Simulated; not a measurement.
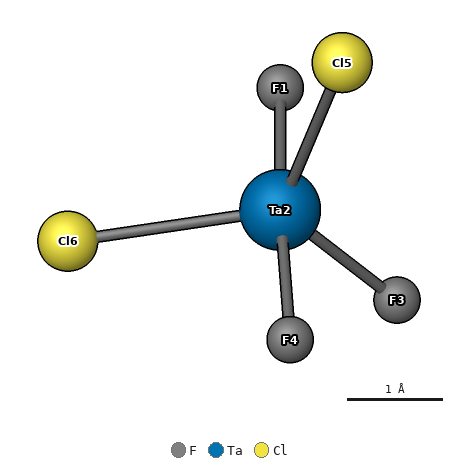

Fig. 1: The input geometry (ball-and-stick view, seen at a tilt; atoms are numbered from 1 in the order of the input). Sticks mark near contacts. Bond lengths as drawn: Cl–Ta 2.27 Å and F–Ta 1.85 to 1.87 Å.

# Molecular dynamics, with input and output: TaCl2F3 (part 1 of 2)

- system: TaCl2F3, SMILES [F][Ta]([F])([F])([Cl])[Cl]
- method: RKS PBE-d3bj/def2-SVP

The geometry comes from this level: PBE0-D4/def2-TZVP. Figures and captions count atoms from 1; the log counts them from 0 in places.

## Input
```yaml
crystal:
  periodic: [false, false, false]
  atoms:
    - {symbol: F, position_ang: [-1.165033, 0.670439, -1.307969]}
    - {symbol: Ta, position_ang: [-0.036072, -0.053795, 0.001881]}
    - {symbol: F, position_ang: [-1.326129, -1.344614, 0.287996]}
    - {symbol: F, position_ang: [0.981889, -0.889145, 1.336314]}
    - {symbol: Cl, position_ang: [1.624331, -0.350411, -1.521135]}
    - {symbol: Cl, position_ang: [-0.036787, 1.903424, 1.156812]}
basis:
  gaussian: {orbitals: def2-SVP}
hamiltonian: {xc: {name: PBE}, dispersion: d3bj}
md: {timestep: 0.5 fs, n_steps: 30, ensemble: nvt_nose_hoover, temperature: 500, initial_velocities: maxwell_boltzmann, seed: 189}
```

Launched with:
```bash
dft run in.yaml --threads 4 --pin off --events-out ev --progress --plain --max-ram 10444MiB
```

## Log
```
Functional definition: PBE
  name "PBE"
  cite "Perdew, Burke & Ernzerhof, Phys. Rev. Lett. 77, 3865 (1996) doi:10.1103/PhysRevLett.77.3865"
  parent pbe
  parameter kappa = 0.804
  parameter beta = 0.06672455060314922
  exchange = pbe_x(kappa = kappa, mu = beta*pi^2/3)
  correlation = pbe_c(beta = beta)
1138 factors; their error is unknown
mean field evaluation 1: about -34719.7398 eV, gradient 6.0e1 eV
mean field evaluation 2: about -34625.4754 eV, gradient 2.4e2 eV
mean field evaluation 4: about -34725.5019 eV, gradient 8.9e0 eV
mean field evaluation 8: about -34725.6892 eV, gradient 1.4e-1 eV
mean field evaluation 16: about -34725.6235 eV, gradient 9.9e-4 eV
mean field -34725.62353310 eV, -1276.1431269683 hartree, gradient 3.2e-5 eV, S^2 0.000000; 0 other end points of the search recorded, 0 dependent functions left out
the calculation of the forces begins
reference -34725.62359637 eV, -1276.1431292934 hartree; 37, 37 occupied and 73, 73 virtual orbitals, 1138 factors
md step     0: t =     0.00 fs  T =   500.0 K  F+E_penalty+E_count = -34725.78334589 eV  E_kin = 0.258520 eV  conserved = -34725.52482589 eV  (29 SCF iters)
these checks for a lower state are left out or cut short: starts, cluster_reference, orbital_swaps, neighbouring_geometries, increment
1138 factors; their error is unknown
mean field -34725.62282172 eV, -1276.1431008256 hartree, gradient 1.5e-5 eV, S^2 0.000000; 0 other end points of the search recorded, 0 dependent functions left out
the calculation of the forces begins
reference -34725.62288500 eV, -1276.1431031511 hartree; 37, 37 occupied and 73, 73 virtual orbitals, 1138 factors
md step     1: t =     0.50 fs  T =   498.7 K  F+E_penalty+E_count = -34725.78266103 eV  E_kin = 0.257835 eV  conserved = -34725.52482586 eV  (31 SCF iters)
[... from here on the SCF iterations and repeated set-up lines of each step are left out, up to the last step ...]
md step     2: t =     1.00 fs  T =   496.9 K  F+E_penalty+E_count = -34725.78174613 eV  E_kin = 0.256921 eV  conserved = -34725.52482563 eV  (31 SCF iters)
md step     3: t =     1.50 fs  T =   494.7 K  F+E_penalty+E_count = -34725.78060621 eV  E_kin = 0.255781 eV  conserved = -34725.52482521 eV  (32 SCF iters)
md step     4: t =     2.00 fs  T =   492.1 K  F+E_penalty+E_count = -34725.77924920 eV  E_kin = 0.254425 eV  conserved = -34725.52482461 eV  (32 SCF iters)
md step     5: t =     2.50 fs  T =   489.1 K  F+E_penalty+E_count = -34725.77768571 eV  E_kin = 0.252863 eV  conserved = -34725.52482384 eV  (31 SCF iters)
md step     6: t =     3.00 fs  T =   485.7 K  F+E_penalty+E_count = -34725.77592856 eV  E_kin = 0.251108 eV  conserved = -34725.52482263 eV  (32 SCF iters)
md step     7: t =     3.50 fs  T =   481.9 K  F+E_penalty+E_count = -34725.77399342 eV  E_kin = 0.249175 eV  conserved = -34725.52482154 eV  (32 SCF iters)
md step     8: t =     4.00 fs  T =   477.9 K  F+E_penalty+E_count = -34725.77189681 eV  E_kin = 0.247081 eV  conserved = -34725.52482032 eV  (32 SCF iters)
md step     9: t =     4.50 fs  T =   473.5 K  F+E_penalty+E_count = -34725.76965688 eV  E_kin = 0.244844 eV  conserved = -34725.52481924 eV  (32 SCF iters)
md step    10: t =     5.00 fs  T =   469.0 K  F+E_penalty+E_count = -34725.76729185 eV  E_kin = 0.242483 eV  conserved = -34725.52481806 eV  (32 SCF iters)
md step    11: t =     5.50 fs  T =   464.2 K  F+E_penalty+E_count = -34725.76482032 eV  E_kin = 0.240016 eV  conserved = -34725.52481693 eV  (32 SCF iters)
md step    12: t =     6.00 fs  T =   459.3 K  F+E_penalty+E_count = -34725.76226016 eV  E_kin = 0.237461 eV  conserved = -34725.52481576 eV  (32 SCF iters)
md step    13: t =     6.50 fs  T =   454.2 K  F+E_penalty+E_count = -34725.75962847 eV  E_kin = 0.234835 eV  conserved = -34725.52481477 eV  (32 SCF iters)
md step    14: t =     7.00 fs  T =   449.0 K  F+E_penalty+E_count = -34725.75694054 eV  E_kin = 0.232155 eV  conserved = -34725.52481390 eV  (32 SCF iters)
md step    15: t =     7.50 fs  T =   443.7 K  F+E_penalty+E_count = -34725.75420991 eV  E_kin = 0.229432 eV  conserved = -34725.52481317 eV  (32 SCF iters)
md step    16: t =     8.00 fs  T =   438.4 K  F+E_penalty+E_count = -34725.75144792 eV  E_kin = 0.226679 eV  conserved = -34725.52481258 eV  (32 SCF iters)
md step    17: t =     8.50 fs  T =   433.1 K  F+E_penalty+E_count = -34725.74866356 eV  E_kin = 0.223905 eV  conserved = -34725.52481214 eV  (31 SCF iters)
md step    18: t =     9.00 fs  T =   427.7 K  F+E_penalty+E_count = -34725.74586344 eV  E_kin = 0.221116 eV  conserved = -34725.52481185 eV  (30 SCF iters)
md step    19: t =     9.50 fs  T =   422.2 K  F+E_penalty+E_count = -34725.74305179 eV  E_kin = 0.218317 eV  conserved = -34725.52481168 eV  (32 SCF iters)
md step    20: t =    10.00 fs  T =   416.8 K  F+E_penalty+E_count = -34725.74023082 eV  E_kin = 0.215510 eV  conserved = -34725.52481180 eV  (32 SCF iters)
md step    21: t =    10.50 fs  T =   411.4 K  F+E_penalty+E_count = -34725.73740039 eV  E_kin = 0.212695 eV  conserved = -34725.52481193 eV  (32 SCF iters)
md step    22: t =    11.00 fs  T =   405.9 K  F+E_penalty+E_count = -34725.73455901 eV  E_kin = 0.209871 eV  conserved = -34725.52481203 eV  (31 SCF iters)
md step    23: t =    11.50 fs  T =   400.4 K  F+E_penalty+E_count = -34725.73170413 eV  E_kin = 0.207035 eV  conserved = -34725.52481222 eV  (32 SCF iters)
md step    24: t =    12.00 fs  T =   394.9 K  F+E_penalty+E_count = -34725.72883233 eV  E_kin = 0.204184 eV  conserved = -34725.52481242 eV  (31 SCF iters)
md step    25: t =    12.50 fs  T =   389.4 K  F+E_penalty+E_count = -34725.72593992 eV  E_kin = 0.201314 eV  conserved = -34725.52481260 eV  (31 SCF iters)
md step    26: t =    13.00 fs  T =   383.8 K  F+E_penalty+E_count = -34725.72302348 eV  E_kin = 0.198423 eV  conserved = -34725.52481273 eV  (31 SCF iters)
md step    27: t =    13.50 fs  T =   378.1 K  F+E_penalty+E_count = -34725.72008021 eV  E_kin = 0.195506 eV  conserved = -34725.52481277 eV  (32 SCF iters)
md step    28: t =    14.00 fs  T =   372.4 K  F+E_penalty+E_count = -34725.71710853 eV  E_kin = 0.192563 eV  conserved = -34725.52481274 eV  (32 SCF iters)
md step    29: t =    14.50 fs  T =   366.7 K  F+E_penalty+E_count = -34725.71410831 eV  E_kin = 0.189593 eV  conserved = -34725.52481267 eV  (32 SCF iters)
these checks for a lower state are left out or cut short: starts, cluster_reference, orbital_swaps, neighbouring_geometries, increment
1138 factors; their error is unknown
mean field -34725.55235518 eV, -1276.1405112280 hartree, gradient 1.3e-5 eV, S^2 0.000000; 0 other end points of the search recorded, 0 dependent functions left out
the calculation of the forces begins
reference -34725.55241892 eV, -1276.1405135703 hartree; 37, 37 occupied and 73, 73 virtual orbitals, 1138 factors
1138 factors; their error is unknown
mean field evaluation 256: about -34725.5298 eV, gradient 6.9e0 eV
mean field -34725.55235518 eV, -1276.1405112280 hartree, gradient 1.3e-5 eV, S^2 0.000000; 1 other end points of the search recorded, 0 dependent functions left out
the calculation of the forces begins
reference -34725.55241892 eV, -1276.1405135703 hartree; 37, 37 occupied and 73, 73 virtual orbitals, 1138 factors
md step    30: t =    15.00 fs  T =   360.9 K  F+E_penalty+E_count = -34725.71108106 eV  E_kin = 0.186599 eV  conserved = -34725.52481247 eV  (32 SCF iters)
```

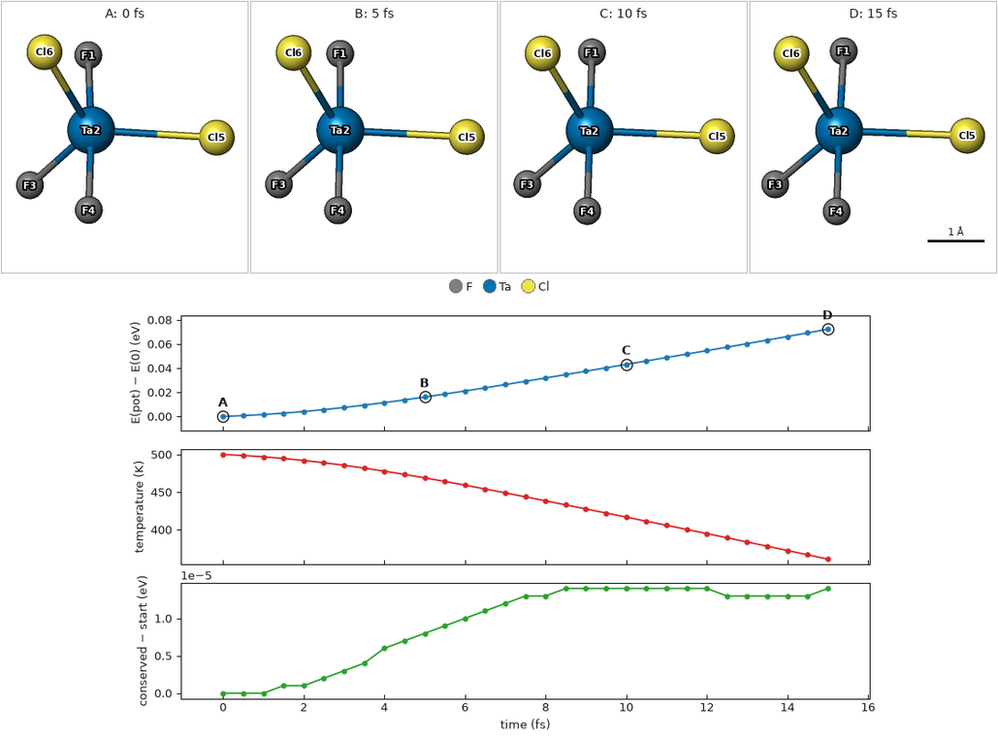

Fig. 2: Frames of the molecular dynamics (ball-and-stick, seen at a tilt) above the curves, on which the letters mark them. The trajectory kept here has 31 frames over 15 fs. The temperature starts at 500 K, ranges from 361 to 500 K and averages 403 K over the second half. The potential energy ends 0.072 eV above its first value. The conserved quantity stays within 1.4e-05 eV. After an unweighted best fit of the last frame on the first, the root-mean-square displacement is 0.08 Å.

```
Total energy: -34725.71114480 eV, -1276.1463466389 hartree
Atom 0 at    -1.082123     0.733735    -1.407452 Å, force     0.235960    -0.473728     0.810455 eV/Å
Atom 1 at    -0.037496    -0.059690     0.013645 Å, force     0.774853    -0.236562    -0.933700 eV/Å
Atom 2 at    -1.354420    -1.312257     0.342361 Å, force    -0.548527    -0.429363     0.017781 eV/Å
Atom 3 at     1.027338    -0.876984     1.405234 Å, force    -0.429884     0.308649    -0.799847 eV/Å
Atom 4 at     1.613878    -0.339624    -1.591065 Å, force    -0.002820    -0.112796     0.362004 eV/Å
Atom 5 at    -0.072694     1.864947     1.153941 Å, force    -0.029583     0.943800     0.543306 eV/Å
Dipole moment:     0.006658     0.085161     0.057283 e Å
```

## Trajectory as extended XYZ (Å, eV, eV/Å), 31 frames, from step=0 to step=30
```
6
Properties=species:S:1:pos:R:3:forces:R:3 step=0 time_fs=0.0 energy=-34725.78335 temperature=500.0
F    -1.1650    0.6704   -1.3080   -0.5120   0.2931  -0.5642
Ta   -0.0361   -0.0538    0.0019    0.3071   0.3074  -0.0680
F    -1.3261   -1.3446    0.2880   -0.6102  -0.6104   0.1353
F     0.9819   -0.8891    1.3363    0.4207  -0.3844   0.5846
Cl    1.6243   -0.3504   -1.5211    0.3910  -0.0657  -0.3563
Cl   -0.0368    1.9034    1.1568    0.0033   0.4600   0.2686
6
Properties=species:S:1:pos:R:3:forces:R:3 step=1 time_fs=0.5 energy=-34725.78266 temperature=498.7
F    -1.1618    0.6725   -1.3111   -0.4917   0.2730  -0.5300
Ta   -0.0363   -0.0541    0.0024    0.3852   0.3348  -0.1122
F    -1.3253   -1.3419    0.2895   -0.6739  -0.6673   0.1454
F     0.9832   -0.8885    1.3385    0.3991  -0.3636   0.5436
Cl    1.6237   -0.3500   -1.5234    0.3801  -0.0688  -0.3349
Cl   -0.0380    1.9014    1.1563    0.0011   0.4919   0.2882
6
Properties=species:S:1:pos:R:3:forces:R:3 step=2 time_fs=1.0 energy=-34725.78175 temperature=496.9
F    -1.1587    0.6746   -1.3143   -0.4695   0.2515  -0.4931
Ta   -0.0365   -0.0543    0.0028    0.4614   0.3604  -0.1566
F    -1.3245   -1.3392    0.2910   -0.7351  -0.7217   0.1551
F     0.9845   -0.8879    1.3407    0.3756  -0.3414   0.5003
Cl    1.6232   -0.3495   -1.5256    0.3687  -0.0718  -0.3129
Cl   -0.0391    1.8995    1.1558   -0.0011   0.5231   0.3073
6
Properties=species:S:1:pos:R:3:forces:R:3 step=3 time_fs=1.5 energy=-34725.78061 temperature=494.7
F    -1.1556    0.6767   -1.3176   -0.4455   0.2286  -0.4536
Ta   -0.0367   -0.0546    0.0033    0.5352   0.3838  -0.2010
F    -1.3239   -1.3366    0.2925   -0.7936  -0.7732   0.1642
F     0.9859   -0.8874    1.3430    0.3504  -0.3180   0.4550
Cl    1.6226   -0.3491   -1.5279    0.3568  -0.0747  -0.2905
Cl   -0.0403    1.8975    1.1553   -0.0033   0.5535   0.3259
6
Properties=species:S:1:pos:R:3:forces:R:3 step=4 time_fs=2.0 energy=-34725.77925 temperature=492.1
F    -1.1526    0.6789   -1.3209   -0.4199   0.2045  -0.4118
Ta   -0.0369   -0.0548    0.0038    0.6062   0.4048  -0.2452
F    -1.3233   -1.3342    0.2940   -0.8488  -0.8214   0.1728
F     0.9873   -0.8869    1.3453    0.3236  -0.2936   0.4078
Cl    1.6221   -0.3487   -1.5301    0.3444  -0.0775  -0.2676
Cl   -0.0415    1.8957    1.1549   -0.0055   0.5832   0.3440
6
Properties=species:S:1:pos:R:3:forces:R:3 step=5 time_fs=2.5 energy=-34725.77769 temperature=489.1
F    -1.1497    0.6811   -1.3243   -0.3930   0.1792  -0.3678
Ta   -0.0371   -0.0551    0.0043    0.6740   0.4231  -0.2891
F    -1.3228   -1.3318    0.2956   -0.9003  -0.8659   0.1807
F     0.9888   -0.8864    1.3477    0.2953  -0.2683   0.3591
Cl    1.6216   -0.3482   -1.5325    0.3317  -0.0801  -0.2443
Cl   -0.0427    1.8938    1.1544   -0.0077   0.6121   0.3615
6
Properties=species:S:1:pos:R:3:forces:R:3 step=6 time_fs=3.0 energy=-34725.77593 temperature=485.7
F    -1.1467    0.6833   -1.3277   -0.3650   0.1529  -0.3219
Ta   -0.0372   -0.0553    0.0048    0.7382   0.4385  -0.3326
F    -1.3225   -1.3295    0.2972   -0.9480  -0.9065   0.1877
F     0.9903   -0.8860    1.3501    0.2658  -0.2423   0.3089
Cl    1.6211   -0.3478   -1.5348    0.3187  -0.0826  -0.2206
Cl   -0.0439    1.8920    1.1540   -0.0098   0.6401   0.3785
6
Properties=species:S:1:pos:R:3:forces:R:3 step=7 time_fs=3.5 energy=-34725.77399 temperature=481.9
F    -1.1439    0.6855   -1.3312   -0.3360   0.1257  -0.2743
Ta   -0.0374   -0.0556    0.0052    0.7985   0.4506  -0.3755
F    -1.3223   -1.3274    0.2988   -0.9912  -0.9428   0.1940
F     0.9919   -0.8856    1.3526    0.2352  -0.2156   0.2576
Cl    1.6206   -0.3474   -1.5371    0.3053  -0.0850  -0.1966
Cl   -0.0451    1.8902    1.1537   -0.0118   0.6671   0.3948
```

Cost: the run behind this (6 atoms in its input) took 15 s (wall time) on 4 threads of AMD EPYC 9R45. The host was shared with other jobs. The program was a development build.
